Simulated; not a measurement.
# Simulated emission lines of Au

Gold (Au), cubic, space group Fm3̄m (No. 225); a = 4.070 Å. Computed with PBEsol and spin–orbit coupling (a plane-wave cutoff of 420 eV and 18 × 18 × 18 k-points); the density of states was taken on 30 × 30 × 30 k-points. Each emission line was made from the density of states around the emitting atom, broadened by 0.3 eV (Gaussian, full width), by the core hole's lifetime and by 0.05 eV more for each eV of depth, for the lifetime of the hole that is left in the band, without transition matrix elements; energies count from the Fermi level, not from the core level.

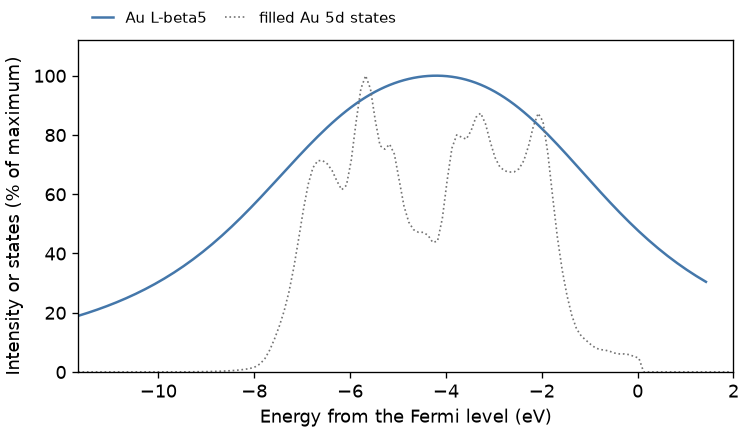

The maximum: Au L-beta5 at −4.2 eV. Each line shows only some of the states around its own atom: Au L-beta5 the d states of Au.

Cost of the run (SCF and DOS, PBEsol, spin-orbit, Au, 1 atom, k-mesh 18×18×18, cutoff 420 eV, dense mesh 30×30×30): 8.5 s of wall time on 4 threads of Intel Xeon 6975P-C (Granite Rapids), shared host.
